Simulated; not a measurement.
# InP (P6_3mc): from the cell to its phonons

The cell of InP (P6_3mc) is at rest. What are its phonons? After the zone centre comes a 2×2×1 q mesh on a 18×18×12 k mesh.

Program: an electronic-structure code. Level of theory: DFT LDA, scalar-relativistic, plane waves, PAW; PAW set soft_1. Results are calculated unless marked as measured.

In doubt: the program warns that the response may not be converged on this k-mesh, which bears on the force constants and all frequencies.

**1. The structure**

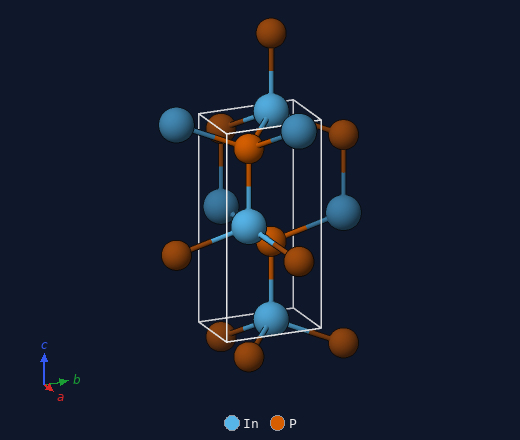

Start, viewed slightly off an axis; indium blue, phosphorus orange. Some periodic images of atoms are drawn too.

**2. Modes at Γ**

The cell comes from relaxations at this level that are not shown. The zone centre comes first: it holds the modes that light can see, as far as symmetry allows. The response to a homogeneous field gives the Born charges and the dielectric tensor.

File input.yaml:

```yaml
crystal:
  lattice:
    - [4.1109774308, 0.0, 0.0]
    - [-2.0554887154, 3.5602108895, 0.0]
    - [0.0, 0.0, 6.7539741606]
  atoms:
    - { symbol: In, position: [0.6666666667, 0.3333333333, 0.50032305] }
    - { symbol: In, position: [0.3333333333, 0.6666666667, 0.00032305] }
    - { symbol: P, position: [0.6666666667, 0.3333333333, 0.87467795] }
    - { symbol: P, position: [0.3333333333, 0.6666666667, 0.37467795] }
kpoints:
  mp_grid: { grid: [18, 18, 12] }
hamiltonian:
  xc: lda
  pseudopotentials: { kind: paw, paw: { folder: soft_1 }, xc_functional: pbe }
scf:
  occupations: { method: fixed }
output:
  eigenvalues: true
phonons:
  method: dfpt
  dielectric: true
  rigid_motions: translations
```

On the command line:

```bash
dft run input.yaml --threads 8 --pin off --max-ram 16384MiB --backend cpu --events-out ev --progress --plain --runs-dir out
```

Numbers of over 12 decimals in the logs are rounded to 6 here.

The program printed:

```text
Engine: dft, aarch64-unknown-linux-gnu
Pseudopotentials: kind: paw
Pseudopotential: In, paw, valence charge 13, recommended cutoff 420 eV (normal), soft_1/In.paw
Pseudopotential: P, paw, valence charge 5, recommended cutoff 420 eV (normal), soft_1/P.paw
Functional definition: SPW92
  exchange = slater_x
  correlation = pw_c
Crystal: 4 atoms, lattice volume = 98.851 Å³
Basis set: ecut = 420 eV, 1919 PW (Γ), exchange–correlation on 60×60×96 points (8 copies of the dense FFT grid, shifted against one another)
Bands: 22, of which v1, the nominal top of the filled ones, is band 18 counted from 1 (17 counted from 0)
Symmetry: 12 space group operations
k-points: 1037 of 3888 (irreducible under 2 space group operations, time reversal used)
Non-local potential: In, projectors of the file, l = 0: 2, l = 1: 2, l = 2: 2, l = 3: 1
Non-local potential: P, projectors of the file, l = 0: 2, l = 1: 2, l = 2: 1
PAW form: soft (Blöchl's): semilocal exchange-correlation on the pseudo side does not see the compensation charge
PAW frozen core: In, regenerated for the run's functional, and the local potential with it (the file was generated under x = pbe(κ = 0.804, μ = 0.219515), c = pbe(β = 0.066725))
PAW frozen core: P, regenerated for the run's functional, and the local potential with it (the file was generated under x = pbe(κ = 0.804, μ = 0.219515), c = pbe(β = 0.066725))
PAW one-centre angular grid: In, 590 points (default); XC on 64 Gauss nodes
PAW one-centre angular grid: P, 110 points (default); XC on 64 Gauss nodes
Initial density: superposition of atomic densities (chi_scale 0.1, normalization cell, long waves kept (reshape's long-wave potential 0.00 eV rms))
Initial wavefunctions: pseudopotential atomic-orbital guess
Functional: x = slater, c = lda
SCF iter   1: F=—  HF=-12367.714492 eV  |F-HF|=—  |Δ(HF+E_count)|=         —  Δρ=3.33e-2  dr2=1.62e0  ethr=3.10e-3  ⟨swp⟩=5.9  Hψ=105545  notcnv=0  defer=1838
preconditioner: auto → Resta (q_TF=auto, 2.306 Å⁻¹)  ε∞=4.0  [insulator: Δε(μ)=0.969 eV  Ē_g=13.013 eV  n_scr=22 (ndim 8)  ℏωp=22.4 eV  f_vac=0.000  ε∞_Penn≈4.0]
SCF iter   2: F=—  HF=-12367.265290 eV  |F-HF|=—  |Δ(HF+E_count)|=   4.49e-1  Δρ=1.74e-2  dr2=3.15e-1  ethr=3.10e-3  ⟨swp⟩=2.9  Hψ=41302  notcnv=0  defer=1977
SCF iter   3: F=—  HF=-12367.190783 eV  |F-HF|=—  |Δ(HF+E_count)|=   7.45e-2  Δρ=4.22e-3  dr2=2.18e-2  ethr=8.75e-4  ⟨swp⟩=2.4  Hψ=30761  notcnv=0  defer=2061
SCF iter   4: F=—  HF=-12367.187248 eV  |F-HF|=—  |Δ(HF+E_count)|=   3.53e-3  Δρ=8.39e-4  dr2=1.14e-3  ethr=6.04e-5  ⟨swp⟩=2.5  Hψ=36656  notcnv=0  defer=2064
SCF iter   5: F=—  HF=-12367.187426 eV  |F-HF|=—  |Δ(HF+E_count)|=   1.77e-4  Δρ=3.27e-4  dr2=1.19e-4  ethr=3.17e-6  ⟨swp⟩=2.4  Hψ=41665  notcnv=0  defer=2070
SCF iter   6: F=—  HF=-12367.187468 eV  |F-HF|=—  |Δ(HF+E_count)|=   4.22e-5  Δρ=3.52e-5  dr2=1.06e-6  ethr=3.30e-7  ⟨swp⟩=2.4  Hψ=41893  notcnv=0  defer=2063
SCF iter   7: F=—  HF=-12367.187468 eV  |F-HF|=—  |Δ(HF+E_count)|=   3.73e-7  Δρ=6.05e-6  dr2=5.46e-8  ethr=2.95e-9  ⟨swp⟩=2.0  Hψ=28356  notcnv=0  defer=2026
SCF iter   8: F=—  HF=-12367.187468 eV  |F-HF|=—  |Δ(HF+E_count)|=   3.45e-8  Δρ=1.18e-6  dr2=1.95e-9  ethr=1.52e-10  ⟨swp⟩=2.2  Hψ=28051  notcnv=0  defer=2025
SCF iter   9: F=-12367.187468 eV  HF=-12367.187468 eV  |F-HF|=9.09e-12  |Δ(HF+E_count)|=  6.78e-10  Δρ=1.51e-7  dr2=2.44e-11  ethr=1.00e-12  ⟨swp⟩=12.1  Hψ=195175  notcnv=0
SCF 1 converged in 9 iterations: F = -12367.187468 eV  dr2 = 2.44e-11
  greatest PAW one-centre occupation: 0.982 electrons in one spin orbital (limit 2), on the In atom at site 1 (counted from 0), in its partial waves of l = 2
DFPT response loops at Γ: preconditioner auto → Resta (q_TF=auto, 2.306 Å⁻¹)  ε∞=9.7 (no band partly filled); β = 1.00, the filter's whole step (`scf.mixing.beta` (0.50) is not read by the response loops at its default; to damp them type it under 1.00, their step now; it binds the ground state too); Broyden in place of MSR1
── the response to a field inside a basis, on 20×20×16 k-points: an SCF that follows is theirs, and a resumed run solves both again ──
Bands: 19, of which v1, the nominal top of the filled ones, is band 18 counted from 1 (17 counted from 0)
k-points: 880
Initial density: handed on by an earlier stage of this run
Initial wavefunctions: pseudopotential atomic-orbital guess (no wavefunctions were taken with the density)
Eigensolver: Dense (880 Hₖ)
SCF iter   1: F=—  HF=-12367.176859 eV  |F-HF|=—  |Δ(HF+E_count)|=         —  Δρ=7.60e-5  dr2=1.31e-6  ethr=1.00e-1
preconditioner: auto → Resta (q_TF=auto, 2.306 Å⁻¹)  ε∞=4.4  [insulator: Δε(μ)=0.696 eV  Ē_g=12.193 eV  n_scr=22 (ndim 8)  ℏωp=22.4 eV  f_vac=0.022  ε∞_Penn≈4.4]
SCF iter   2: F=—  HF=-12367.176860 eV  |F-HF|=—  |Δ(HF+E_count)|=   4.04e-7  Δρ=4.15e-5  dr2=4.75e-7  ethr=3.63e-9
SCF iter   3: F=-12367.176860 eV  HF=-12367.176860 eV  |F-HF|=2.42e-9  |Δ(HF+E_count)|=   1.78e-7  Δρ=3.15e-6  dr2=1.28e-8  ethr=1.32e-9
SCF 1 converged in 3 iterations: F = -12367.176860 eV  dr2 = 1.28e-8
  greatest PAW one-centre occupation: 0.982 electrons in one spin orbital (limit 2), on the In atom at site 0 (counted from 0), in its partial waves of l = 2
DFPT response loops at Γ: preconditioner auto → Resta (q_TF=auto, 2.306 Å⁻¹)  ε∞=9.3 (no band partly filled); β = 1.00, the filter's whole step (`scf.mixing.beta` (0.50) is not read by the response loops at its default; to damp them type it under 1.00, their step now; it binds the ground state too); Broyden in place of MSR1
WARN: field response: ε∞ stands inside a basis, on 20×20×16 points; the force constants stand on the 18×18×12 k-mesh, whose period is 10.64 times the interband length at k = (0.0000, 0.0000, 0.0000), direct gap 0.640 eV, under 14: take them and everything formed from them as unconverged, and compare with a denser kpoints.mp_grid
SCF converged after 9 iterations
Free energy (F): -12367.187468 eV
Harris-Foulkes:  -12367.187468 eV  (|F-HF|=9.09e-12)
Internal energy: -12367.187468 eV  (E = F + TS)
E sigma→0 (E₀):  -12367.187468 eV
Fermi energy:    7.056248 eV
--- Per-component energies (eV) ---
  E_band       = -106.085077
  E_kinetic    = 578.421042
  E_local      = -2654.359253  (includes V_loc(G=0)·N_el)
  E_nonlocal   = 727.912934
  E_hartree    = 1060.675370
  E_xc         = -428.271613
  E_vxc        = -303.550455  (∫ρ·V_xc dr)
  E_paw        = -9198.540983  (= ΣΔE_a)
  E_vpaw       = -575.860295  (= ΣTr[D̂ρ^β])
  E_aug_tail   = 0.000167  (compensation charges beyond the density's cutoff)
  E_ewald      = -2453.828905
  E_core_change = 0.803772  (= ΣΔE_core)
  E_smearing   = -0.000000  (= −TS)
  E_closure    = 0.000000  (closes the sum)
  Σ components = -12367.187468   (vs F -12367.187468, Δ=0.00e0)
--- Band table (eV; the first three rows and the last of 1037) ---
  k-point 0: bands = [... 14 lower, 5.9744, 6.9336, 7.0562, 7.0562, 7.6962, 8.1543, 10.8744, 10.8744]
  k-point 1: bands = [... 14 lower, 5.9896, 6.5809, 7.0331, 7.0331, 8.0074, 8.1725, 10.8932, 10.8932]
  k-point 2: bands = [... 14 lower, 6.0344, 6.0344, 6.9665, 6.9665, 8.2268, 8.4601, 10.9491, 10.9491]
  k-point 1036: bands = [... 14 lower, 3.4863, 3.7675, 5.0462, 5.2192, 9.9255, 10.4834, 10.8903, 11.8760]
--- Phonons (Γ-DFPT): 4 representative perturbations + reference, on 1037 of 3888 k-points (Σ response iterations 12) ---
  k mesh reduced under 2 symmetry operations, with k and −k counted as one. Each operation leaves every solved perturbation unchanged. A smaller set is not considered because the run solves the response to a homogeneous field
  ASR residual: 3.405e-5 → 0.000e0 eV/Å²; symmetrization residual: 1.105e-5 eV/Å²
  ASR residual per site (eV/Å²): 3.41e-5 3.41e-5 1.93e-5 1.93e-5
  Γ frequencies (cm⁻¹): 0.00 0.00 0.00 50.70 50.70 163.71 301.60 305.73 305.73 306.56 306.56 334.26
  ε∞ (high-frequency dielectric tensor):
       10.925084     0.000000     0.000000
       -0.000000    10.925084     0.000000
        0.000000     0.000000    11.155040
  ε⁰ (static dielectric tensor: ions relaxed, cell fixed):
       13.238594    -0.000000     0.000000
       -0.000000    13.238594     0.000000
        0.000000     0.000000    14.000364
  ε⁰ − ε∞ (ionic part):
        2.313510    -0.000000     0.000000
       -0.000000     2.313510     0.000000
        0.000000     0.000000     2.845324
  softest optical mode at Γ: 50.70 cm⁻¹; the repairs (sum rule, projections) moved no ω² at Γ by more than (1.15 cm⁻¹)²
  Born effective charges Z* (e; rows j = field, columns β = displacement):
    site 0:
         2.30806   -0.00000    0.00000
        -0.00000    2.30806   -0.00000
        -0.00000    0.00000    2.51827
    site 1:
         2.30806    0.00000    0.00000
         0.00000    2.30806   -0.00000
        -0.00000   -0.00000    2.51827
    site 2:
        -2.30806   -0.00000    0.00000
         0.00000   -2.30806    0.00000
        -0.00000    0.00000   -2.51827
    site 3:
        -2.30806   -0.00000   -0.00000
        -0.00000   -2.30806   -0.00000
         0.00000   -0.00000   -2.51827
  Z* charge neutrality: 4.247e-3 e pre-enforcement
  solved inside a basis spanned on kpoints, on 20×20×16 k-points transformed towards the longest dipole: ε∞ is read to err by 5.2e-2, Z* by 2.3e-2 e (field_mesh: kpoints solves on kpoints); Z* is corrected for what the basis lacks
  optical modes at Γ without the LO–TO term, one row a degenerate level:
      ω (cm⁻¹)  modes    IR ((D/Å)²/amu)
         50.70      2             0.0000
        163.71      1             0.0000
        301.60      1            11.9957
        305.73      2             0.0000
        306.56      2            20.1533
        334.26      1             0.0000
  optical modes at Γ + LO–TO along q̂ = [1.0000, 0.0000, 0.0000]:
      ω (cm⁻¹)  modes    IR ((D/Å)²/amu)
         50.70      2             0.0000
        163.71      1             0.0000
        301.60      1            11.9957
        305.73      2             0.0000
        306.56      1            10.0766
        334.26      1             0.0000
        337.46      1            10.0766
  optical modes at Γ + LO–TO along q̂ = [0.0000, 1.0000, 0.0000]:
      ω (cm⁻¹)  modes    IR ((D/Å)²/amu)
         50.70      2             0.0000
        163.71      1             0.0000
        301.60      1            11.9957
        305.73      2             0.0000
        306.56      1            10.0766
        334.26      1             0.0000
        337.46      1            10.0766
  optical modes at Γ + LO–TO along q̂ = [0.0000, 0.0000, 1.0000]:
      ω (cm⁻¹)  modes    IR ((D/Å)²/amu)
         50.70      2             0.0000
        163.71      1             0.0000
        305.73      2             0.0000
        306.56      2            20.1533
        334.26      1             0.0000
        337.89      1            11.9957
```

Elapsed: 7.9 min, on 8 threads of Arm Neoverse V2, shared host; peak memory 8.7 GiB; 60 min of CPU time.

This step gave:

* gap on the k-mesh: 0.6400 eV
* volume per atom: 24.71 Å³
* sum-rule residual before enforcement: 3.41e-5 eV/Å²
* miss of the charge sum rule: 0.004247 e
* estimated error of the dielectric tensor: 0.05241
* estimated error of the Born charges: 0.02306 e
* point group: 6mm
* highest optical mode at the zone centre (no LO-TO term): 334.3 cm⁻¹
* lowest optical zone-centre mode: 50.7 cm⁻¹
* mean high-frequency dielectric constant: 11.00
* largest Born charge (third of the trace): 2.378 e
* mean static dielectric constant: 13.49
* top of the zone-centre spectrum with the field: 337.9 cm⁻¹

Without the LO-TO term. Patterns of degenerate modes are one choice out of their space. Modes at Γ, with each element's share of the kinetic energy:

```
mode  frequency (cm⁻¹)  symmetry  In %  P %
   1               0.0  acoustic    79   21
   2               0.0  acoustic    79   21
   3               0.0  acoustic    79   21
   4              50.7        E2    82   18
   5              50.7        E2    82   18
   6             163.7        B1    98    2
   7             301.6        A1    21   79
   8             305.7        E2    18   82
   9             305.7        E2    18   82
  10             306.6        E1    21   79
  11             306.6        E1    21   79
  12             334.3        B1     2   98
```

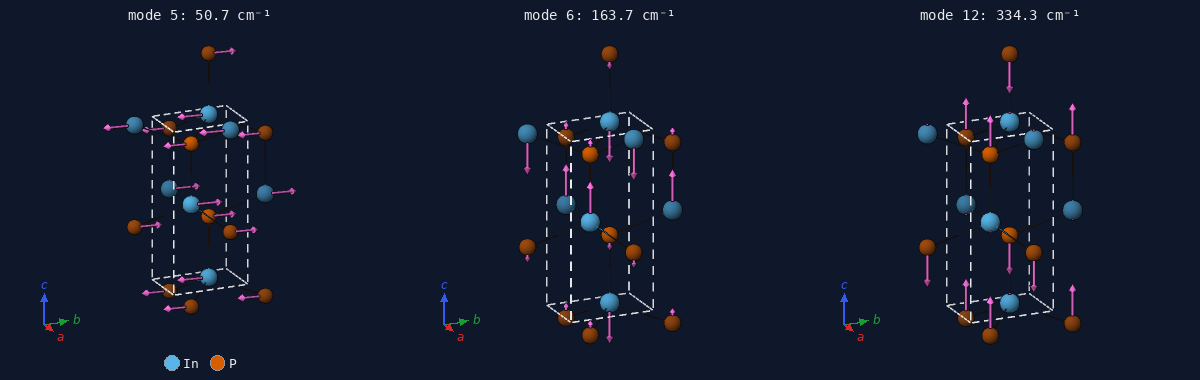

Displacement patterns of modes 5, 6 and 12 at Γ; arrows are exaggerated. Some periodic images of atoms are drawn too.

Optical modes at the zone centre, without and with the macroscopic field of the longitudinal modes; each column is sorted by frequency, so a row need not hold one and the same mode. Modes with and without the field, by row:

```
rank among optical modes  no field (cm⁻¹)  q along (1, 0, 0) (cm⁻¹)  q along (0, 0, 1) (cm⁻¹)
                       1             50.7                      50.7                      50.7
                       2             50.7                      50.7                      50.7
                       3            163.7                     163.7                     163.7
                       4            301.6                     301.6                     305.7
                       5            305.7                     305.7                     305.7
                       6            305.7                     305.7                     306.6
                       7            306.6                     306.6                     306.6
                       8            306.6                     334.3                     334.3
                       9            334.3                     337.5                     337.9
```

Born charge (rows field, columns displacement) (e), principal values of the symmetric part by kind of site:

```
atom  atoms with these values    low  middle   high   mean
 In1                        2   2.31    2.31   2.52   2.38
  P3                        2  -2.52   -2.31  -2.31  -2.38
```

In full for P3:

```
-2.31  0.00  0.00
 0.00 -2.31  0.00
 0.00  0.00 -2.52
```

High-frequency dielectric tensor:

```
10.93  0.00  0.00
 0.00 10.93  0.00
 0.00  0.00 11.15
```

Static dielectric tensor (ions relaxed, fixed cell):

```
13.24  0.00  0.00
 0.00 13.24  0.00
 0.00  0.00 14.00
```

Transverse modes. Lines of the infrared spectrum (strongest = 100):

```
position (cm⁻¹)  relative intensity
             51                 0.0
            164                 0.0
            302                  60
            306                 0.0
            307                 100
            334                 0.0
```

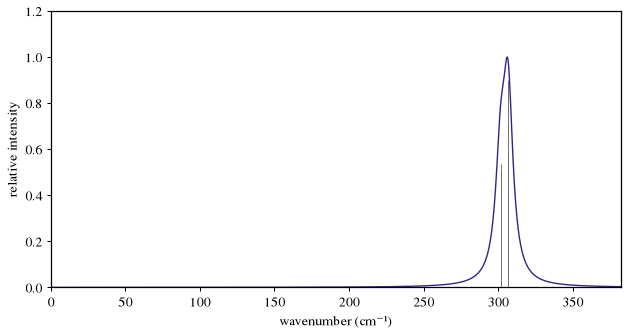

The infrared spectrum, broadened with Lorentzians of width 8 cm⁻¹; bars mark the lines.

Before it was imposed, the acoustic sum rule was missed by 3.4e-5 eV/Å² and the charge sum rule by 0.0042 e. Small misses are needed for a sound result but don't prove that mesh and cutoff are converged. The lowest optical mode is real, 50.7 cm⁻¹.

The log warns of the k mesh: “the force constants stand on the 18×18×12 k-mesh, whose period is 10.64 times the interband length at k = (0.0000, 0.0000, 0.0000), direct gap 0.640 eV, under 14: take them and everything formed from them as unconverged”.

(Continued in part 2 of 2.)

[Logs are printed without paths, hosts, clocks, repeated set-up lines and the standing remarks that a program may print on its own settings, such as how far it seeks lower states.]

[Hosts, paths, dates, database ids (printed as entryN), source tags and the programs' standing remarks are cut or masked in the printed files.]
